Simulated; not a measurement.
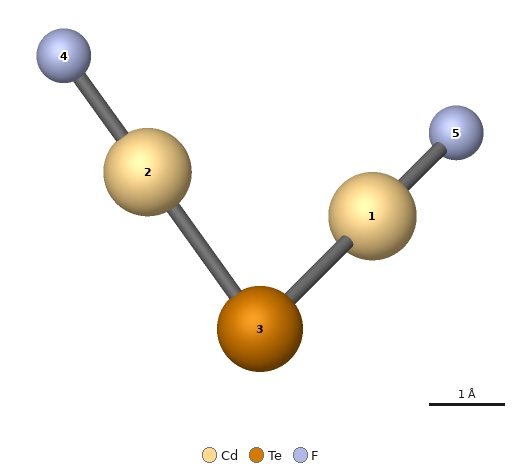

Fig. 1: The starting structure (ball-and-stick view, seen at a tilt; atoms are numbered from 1 in the order of the input). Sticks mark near contacts.

## Run report: Cd2TeF2, molecular dynamics

Cd2TeF2, computed with RKS revPBE/def2-SVP.

The geometry comes from this level: r2SCAN-D4/def2-SVP. Figures and captions count atoms from 1; the log counts them from 0 in places.

**Input**
```yaml
crystal:
  periodic: [false, false, false]
  atoms:
    - {symbol: Cd, position_ang: [0.614260, -1.553821, 0.629526]}
    - {symbol: Cd, position_ang: [-0.888231, 1.347982, -0.762509]}
    - {symbol: Te, position_ang: [-1.561969, -1.173153, -0.759390]}
    - {symbol: F, position_ang: [-0.396549, 3.224019, -0.765551]}
    - {symbol: F, position_ang: [2.232490, -1.845017, 1.657914]}
basis:
  gaussian: {orbitals: def2-SVP}
hamiltonian: {xc: {name: revPBE}}
md: {timestep: 0.5 fs, n_steps: 15, ensemble: nve, temperature: 1000, initial_velocities: maxwell_boltzmann, seed: 705}
scf: {omitted_lower_state_checks: [starts]}
```

Machine: 4 threads of Arm Neoverse V2, 23 GiB of memory available, shared host.

Launch command:
```bash
dft run in.yaml --threads 4 --pin off --events-out ev --progress --plain --max-ram 3916MiB
```

**What the program printed**
```
Functional definition: revPBE
  name "revPBE"
  cite "Zhang & Yang, Phys. Rev. Lett. 80, 890 (1998) doi:10.1103/PhysRevLett.80.890"
  cite "Perdew, Burke & Ernzerhof, Phys. Rev. Lett. 77, 3865 (1996) doi:10.1103/PhysRevLett.77.3865"
  parameter kappa = 1.245
  parameter beta = 0.06672455060314922
  exchange = pbe_x(kappa = kappa, mu = beta*pi^2/3)
  correlation = pbe_c(beta = beta)
these checks for a lower state are left out or cut short: starts
1232 factors; their error is unknown
mean field evaluation 1: about -21847.5257 eV, gradient 6.6e1 eV
mean field evaluation 2: about -21555.6806 eV, gradient 3.6e2 eV
mean field evaluation 4: about -21851.8986 eV, gradient 3.6e1 eV
mean field evaluation 8: about -21855.7638 eV, gradient 2.1e-1 eV
mean field evaluation 16: about -21855.7323 eV, gradient 6.6e-4 eV
mean field -21855.73233237 eV, -803.1833488672 hartree, gradient 5.1e-5 eV, S^2 0.000000; 0 other end points of the search recorded, 0 dependent functions left out
the calculation of the forces begins
reference -21855.73239354 eV, -803.1833511153 hartree; 41, 41 occupied and 75, 75 virtual orbitals, 1232 factors
md step     0: t =     0.00 fs  T =  1000.0 K  F+E_penalty+E_count = -21855.73233237 eV  E_kin = 0.387780 eV  conserved = -21855.34455238 eV  (28 SCF iters)
these checks for a lower state are left out or cut short: starts, cluster_reference, orbital_swaps, neighbouring_geometries, increment
1232 factors; their error is unknown
mean field -21855.73613322 eV, -803.1834885458 hartree, gradient 1.3e-5 eV, S^2 0.000000; 0 other end points of the search recorded, 0 dependent functions left out
[... from here on the field's lines of each further geometry are left out, up to the last ...]
md step     1: t =     0.50 fs  T =  1009.8 K  F+E_penalty+E_count = -21855.73613322 eV  E_kin = 0.391579 eV  conserved = -21855.34455442 eV  (31 SCF iters)
md step     2: t =     1.00 fs  T =  1018.0 K  F+E_penalty+E_count = -21855.73930063 eV  E_kin = 0.394745 eV  conserved = -21855.34455591 eV  (32 SCF iters)
md step     3: t =     1.50 fs  T =  1024.4 K  F+E_penalty+E_count = -21855.74180840 eV  E_kin = 0.397252 eV  conserved = -21855.34455678 eV  (31 SCF iters)
md step     4: t =     2.00 fs  T =  1029.1 K  F+E_penalty+E_count = -21855.74363940 eV  E_kin = 0.399082 eV  conserved = -21855.34455715 eV  (32 SCF iters)
md step     5: t =     2.50 fs  T =  1032.1 K  F+E_penalty+E_count = -21855.74478510 eV  E_kin = 0.400228 eV  conserved = -21855.34455695 eV  (32 SCF iters)
md step     6: t =     3.00 fs  T =  1033.3 K  F+E_penalty+E_count = -21855.74524542 eV  E_kin = 0.400689 eV  conserved = -21855.34455631 eV  (32 SCF iters)
md step     7: t =     3.50 fs  T =  1032.7 K  F+E_penalty+E_count = -21855.74502805 eV  E_kin = 0.400473 eV  conserved = -21855.34455523 eV  (32 SCF iters)
md step     8: t =     4.00 fs  T =  1030.5 K  F+E_penalty+E_count = -21855.74414768 eV  E_kin = 0.399594 eV  conserved = -21855.34455343 eV  (32 SCF iters)
md step     9: t =     4.50 fs  T =  1026.5 K  F+E_penalty+E_count = -21855.74262658 eV  E_kin = 0.398075 eV  conserved = -21855.34455150 eV  (32 SCF iters)
md step    10: t =     5.00 fs  T =  1021.1 K  F+E_penalty+E_count = -21855.74049231 eV  E_kin = 0.395943 eV  conserved = -21855.34454926 eV  (30 SCF iters)
md step    11: t =     5.50 fs  T =  1014.1 K  F+E_penalty+E_count = -21855.73777807 eV  E_kin = 0.393231 eV  conserved = -21855.34454676 eV  (32 SCF iters)
md step    12: t =     6.00 fs  T =  1005.7 K  F+E_penalty+E_count = -21855.73452145 eV  E_kin = 0.389978 eV  conserved = -21855.34454374 eV  (32 SCF iters)
md step    13: t =     6.50 fs  T =   996.0 K  F+E_penalty+E_count = -21855.73076495 eV  E_kin = 0.386224 eV  conserved = -21855.34454076 eV  (32 SCF iters)
md step    14: t =     7.00 fs  T =   985.1 K  F+E_penalty+E_count = -21855.72655366 eV  E_kin = 0.382016 eV  conserved = -21855.34453763 eV  (31 SCF iters)
the calculation of the forces begins
reference -21855.72199656 eV, -803.1829690332 hartree; 41, 41 occupied and 75, 75 virtual orbitals, 1232 factors
these checks for a lower state are left out or cut short: starts
1232 factors; their error is unknown
mean field -21855.72193568 eV, -803.1829667960 hartree, gradient 2.6e-5 eV, S^2 0.000000; 0 other end points of the search recorded, 0 dependent functions left out
the calculation of the forces begins
reference -21855.72199656 eV, -803.1829690332 hartree; 41, 41 occupied and 75, 75 virtual orbitals, 1232 factors
md step    15: t =     7.50 fs  T =   973.2 K  F+E_penalty+E_count = -21855.72193568 eV  E_kin = 0.377401 eV  conserved = -21855.34453436 eV  (13 SCF iters)
```

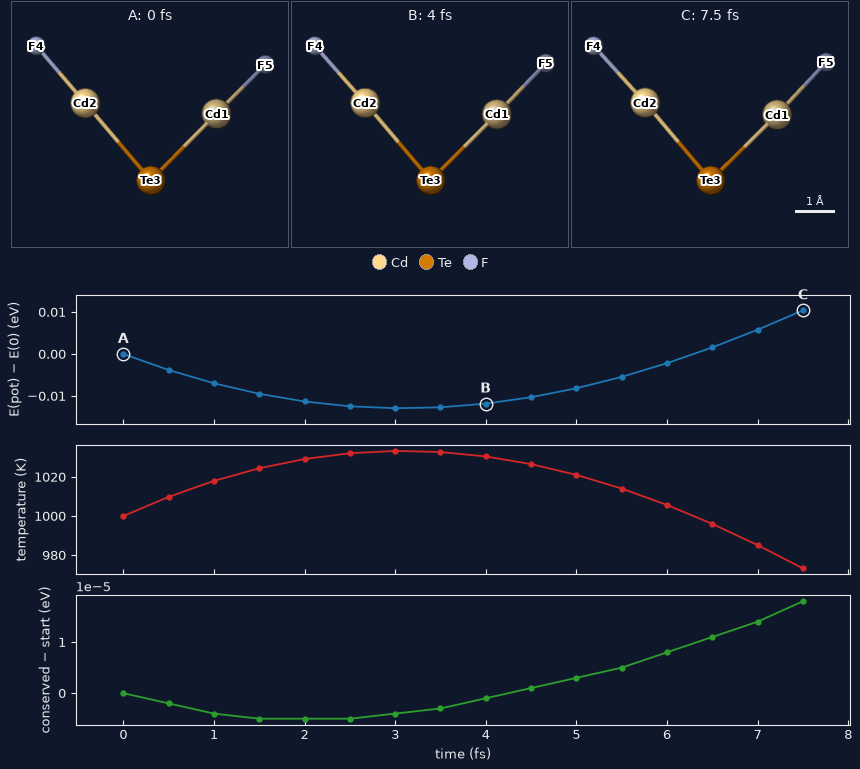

Fig. 2: Frames of the molecular dynamics (ball-and-stick, seen at a tilt) above the curves, on which the letters mark them. The trajectory kept here has 16 frames over 7.5 fs. The temperature starts at 1000 K, ranges from 973 to 1033 K and averages 1007 K over the second half. The potential energy ends 0.010 eV above its first value. The conserved quantity stays within 2.3e-05 eV. After an unweighted best fit of the last frame on the first, the root-mean-square displacement is 0.05 Å.

```
Total energy: -21855.72199656 eV, -803.1829690332 hartree
Atom 0 at     0.600206    -1.576684     0.632420 Å, force     1.098964    -0.163406     0.656513 eV/Å
Atom 1 at    -0.873072     1.355007    -0.768256 Å, force     0.030427     0.511175    -0.012521 eV/Å
Atom 2 at    -1.563182    -1.171987    -0.758005 Å, force    -0.393591    -0.209804    -0.214376 eV/Å
Atom 3 at    -0.470262     3.291133    -0.774566 Å, force    -0.005784    -0.222728    -0.001235 eV/Å
Atom 4 at     2.307814    -1.826248     1.674503 Å, force    -0.730016     0.084763    -0.428381 eV/Å
Dipole moment:    -0.485102    -0.377252    -0.244311 e Å
Checks for a lower state left out: starts
```

**Trajectory as extended XYZ (Å, eV, eV/Å), 16 frames, from step=0 to step=15**
```
5
Properties=species:S:1:pos:R:3:forces:R:3 step=0 time_fs=0.0 energy=-21855.73233 temperature=1000.0
Cd    0.6143   -1.5538    0.6295   -0.1768  -0.0041  -0.1092
Cd   -0.8882    1.3480   -0.7625   -0.0818  -0.1891  -0.0169
Te   -1.5620   -1.1732   -0.7594   -0.3586  -0.2693  -0.1742
F    -0.3965    3.2240   -0.7656    0.1448   0.5470  -0.0020
F     2.2325   -1.8450    1.6579    0.4724  -0.0845   0.3023
5
Properties=species:S:1:pos:R:3:forces:R:3 step=1 time_fs=0.5 energy=-21855.73613 temperature=1009.8
Cd    0.6133   -1.5553    0.6297   -0.0773  -0.0195  -0.0474
Cd   -0.8872    1.3484   -0.7629   -0.0731  -0.1467  -0.0165
Te   -1.5620   -1.1730   -0.7593   -0.3617  -0.2656  -0.1773
F    -0.4015    3.2282   -0.7661    0.1335   0.5003  -0.0020
F     2.2375   -1.8438    1.6590    0.3787  -0.0685   0.2432
5
Properties=species:S:1:pos:R:3:forces:R:3 step=2 time_fs=1.0 energy=-21855.73930 temperature=1018.0
Cd    0.6123   -1.5568    0.6299    0.0213  -0.0342   0.0136
Cd   -0.8862    1.3489   -0.7633   -0.0643  -0.1028  -0.0161
Te   -1.5620   -1.1729   -0.7592   -0.3649  -0.2619  -0.1804
F    -0.4065    3.2325   -0.7668    0.1222   0.4520  -0.0021
F     2.2426   -1.8425    1.6601    0.2858  -0.0530   0.1850
5
Properties=species:S:1:pos:R:3:forces:R:3 step=3 time_fs=1.5 energy=-21855.74181 temperature=1024.4
Cd    0.6113   -1.5584    0.6300    0.1186  -0.0484   0.0734
Cd   -0.8852    1.3494   -0.7637   -0.0555  -0.0575  -0.0157
Te   -1.5621   -1.1728   -0.7590   -0.3680  -0.2582  -0.1835
F    -0.4115    3.2369   -0.7673    0.1108   0.4023  -0.0021
F     2.2477   -1.8413    1.6613    0.1941  -0.0382   0.1279
5
Properties=species:S:1:pos:R:3:forces:R:3 step=4 time_fs=2.0 energy=-21855.74364 temperature=1029.1
Cd    0.6103   -1.5599    0.6302    0.2143  -0.0620   0.1320
Cd   -0.8842    1.3498   -0.7640   -0.0468  -0.0112  -0.0154
Te   -1.5621   -1.1727   -0.7589   -0.3710  -0.2545  -0.1866
F    -0.4164    3.2413   -0.7680    0.0996   0.3516  -0.0021
F     2.2528   -1.8400    1.6625    0.1040  -0.0240   0.0720
5
Properties=species:S:1:pos:R:3:forces:R:3 step=5 time_fs=2.5 energy=-21855.74478 temperature=1032.1
Cd    0.6093   -1.5614    0.6303    0.3082  -0.0748   0.1892
Cd   -0.8832    1.3503   -0.7644   -0.0382   0.0360  -0.0150
Te   -1.5622   -1.1726   -0.7588   -0.3740  -0.2507  -0.1896
F    -0.4213    3.2457   -0.7685    0.0884   0.3000  -0.0021
F     2.2580   -1.8388    1.6636    0.0156  -0.0105   0.0176
5
Properties=species:S:1:pos:R:3:forces:R:3 step=6 time_fs=3.0 energy=-21855.74524 temperature=1033.3
Cd    0.6084   -1.5629    0.6305    0.3998  -0.0870   0.2447
Cd   -0.8822    1.3507   -0.7648   -0.0298   0.0839  -0.0147
Te   -1.5623   -1.1726   -0.7587   -0.3769  -0.2469  -0.1926
F    -0.4263    3.2502   -0.7692    0.0775   0.2477  -0.0021
F     2.2631   -1.8375    1.6648   -0.0707   0.0023  -0.0353
5
Properties=species:S:1:pos:R:3:forces:R:3 step=7 time_fs=3.5 energy=-21855.74503 temperature=1032.7
Cd    0.6074   -1.5644    0.6307    0.4891  -0.0985   0.2985
Cd   -0.8811    1.3512   -0.7652   -0.0216   0.1322  -0.0144
Te   -1.5623   -1.1725   -0.7586   -0.3796  -0.2431  -0.1955
F    -0.4312    3.2547   -0.7698    0.0668   0.1950  -0.0021
F     2.2682   -1.8363    1.6660   -0.1547   0.0144  -0.0866
5
Properties=species:S:1:pos:R:3:forces:R:3 step=8 time_fs=4.0 energy=-21855.74415 temperature=1030.5
Cd    0.6064   -1.5660    0.6309    0.5759  -0.1092   0.3504
Cd   -0.8801    1.3516   -0.7656   -0.0137   0.1807  -0.0141
Te   -1.5624   -1.1724   -0.7585   -0.3822  -0.2392  -0.1983
F    -0.4361    3.2592   -0.7704    0.0563   0.1419  -0.0020
F     2.2734   -1.8351    1.6672   -0.2363   0.0257  -0.1360
5
Properties=species:S:1:pos:R:3:forces:R:3 step=9 time_fs=4.5 energy=-21855.74263 temperature=1026.5
Cd    0.6055   -1.5675    0.6311    0.6598  -0.1191   0.4004
Cd   -0.8791    1.3521   -0.7659   -0.0061   0.2293  -0.0138
Te   -1.5625   -1.1723   -0.7585   -0.3846  -0.2352  -0.2010
F    -0.4410    3.2638   -0.7710    0.0462   0.0887  -0.0019
F     2.2785   -1.8338    1.6683   -0.3153   0.0363  -0.1837
5
Properties=species:S:1:pos:R:3:forces:R:3 step=10 time_fs=5.0 energy=-21855.74049 temperature=1021.1
Cd    0.6046   -1.5690    0.6313    0.7408  -0.1284   0.4484
Cd   -0.8781    1.3526   -0.7663    0.0011   0.2777  -0.0136
Te   -1.5626   -1.1723   -0.7584   -0.3868  -0.2312  -0.2036
F    -0.4459    3.2684   -0.7716    0.0365   0.0357  -0.0018
F     2.2835   -1.8326    1.6694   -0.3916   0.0462  -0.2294
5
Properties=species:S:1:pos:R:3:forces:R:3 step=11 time_fs=5.5 energy=-21855.73778 temperature=1014.1
Cd    0.6037   -1.5705    0.6315    0.8188  -0.1368   0.4943
Cd   -0.8771    1.3530   -0.7667    0.0079   0.3258  -0.0133
Te   -1.5627   -1.1722   -0.7583   -0.3887  -0.2271  -0.2061
F    -0.4507    3.2729   -0.7722    0.0271  -0.0172  -0.0017
F     2.2885   -1.8313    1.6705   -0.4651   0.0553  -0.2732
5
Properties=species:S:1:pos:R:3:forces:R:3 step=12 time_fs=6.0 energy=-21855.73452 temperature=1005.7
Cd    0.6028   -1.5721    0.6317    0.8937  -0.1446   0.5381
Cd   -0.8761    1.3535   -0.7671    0.0142   0.3733  -0.0131
Te   -1.5628   -1.1721   -0.7582   -0.3904  -0.2229  -0.2084
F    -0.4556    3.2775   -0.7728    0.0182  -0.0696  -0.0016
F     2.2934   -1.8301    1.6716   -0.5358   0.0637  -0.3150
5
Properties=species:S:1:pos:R:3:forces:R:3 step=13 time_fs=6.5 energy=-21855.73077 temperature=996.0
Cd    0.6019   -1.5736    0.6319    0.9654  -0.1516   0.5798
Cd   -0.8751    1.3540   -0.7675    0.0201   0.4202  -0.0129
Te   -1.5629   -1.1721   -0.7581   -0.3918  -0.2186  -0.2106
F    -0.4605    3.2821   -0.7734    0.0097  -0.1214  -0.0015
F     2.2983   -1.8288    1.6726   -0.6035   0.0714  -0.3548
5
Properties=species:S:1:pos:R:3:forces:R:3 step=14 time_fs=7.0 energy=-21855.72655 temperature=985.1
Cd    0.6010   -1.5751    0.6322    1.0338  -0.1578   0.6192
Cd   -0.8741    1.3545   -0.7679    0.0255   0.4662  -0.0127
Te   -1.5631   -1.1720   -0.7581   -0.3928  -0.2143  -0.2126
F    -0.4654    3.2866   -0.7740    0.0017  -0.1725  -0.0014
F     2.3031   -1.8275    1.6736   -0.6682   0.0784  -0.3926
5
Properties=species:S:1:pos:R:3:forces:R:3 step=15 time_fs=7.5 energy=-21855.72194 temperature=973.2
Cd    0.6002   -1.5767    0.6324    1.0990  -0.1634   0.6565
Cd   -0.8731    1.3550   -0.7683    0.0304   0.5112  -0.0125
Te   -1.5632   -1.1720   -0.7580   -0.3936  -0.2098  -0.2144
F    -0.4703    3.2911   -0.7746   -0.0058  -0.2227  -0.0012
F     2.3078   -1.8262    1.6745   -0.7300   0.0848  -0.4284
```

**Results in brief**

| quantity | value |
| --- | --- |
| outcome | finished |
| mean temperature over the second half | 1007 K |
| trajectory | 15 steps, 7.5 fs |
| ensemble | nve |
| temperature in the input | 1000 K |
| time step | 0.5 fs |
| potential energy (last step) | −21855.7220 eV |
| SCF solution under orbital rotations (last step) | stable |
| largest force (length of the vector) (last step) | 1.291 eV/Å |
| dipole moment (last step) | 3.18 D |
| wall time | 23 s (CPU time 87 s) |
| peak memory | 0.17 GiB |

So short a trajectory is not equilibrated.
